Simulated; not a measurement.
# Ba: Eliashberg function

Ba (space group Fm3̄m, No. 225); a = 6.157 Å. Computed with PBEsol: phonons by linear response on 3 × 3 × 3 wavevectors and couplings interpolated to a 12 × 12 × 12 mesh, at the computed lattice constants.

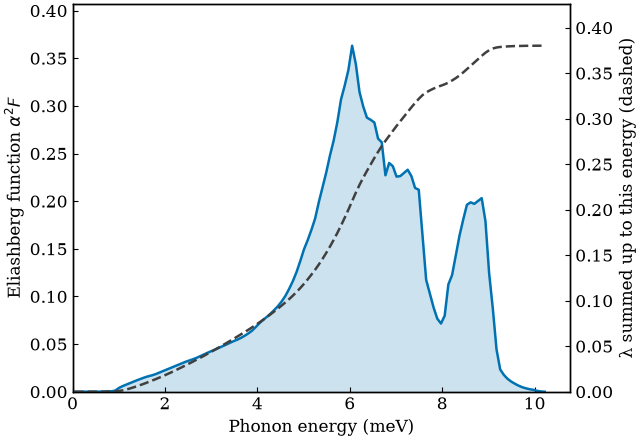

α²F counts the phonons at each energy, weighted by how strongly they scatter electrons at the Fermi level; λ is twice the integral of α²F(ω)/ω. The dashed line ends at λ = 0.38. Half of it comes from phonons under 5.9 meV. The logarithmic mean of the phonon energies, weighted by the coupling, is 5.1 meV. Halving the mesh of the coupling within this run changes λ by 4 %, so it is settled no better than that.

This is not the usual form of Ba, which has the space group Im3̄m.

Run time: 59 s on 4 threads of Arm Neoverse V2, shared host (DFPT phonons and electron-phonon coupling, PBEsol, Ba, 1 atom, k-mesh 9×9×9, cutoff 420 eV, q-mesh 3×3×3, dense mesh 12×12×12).
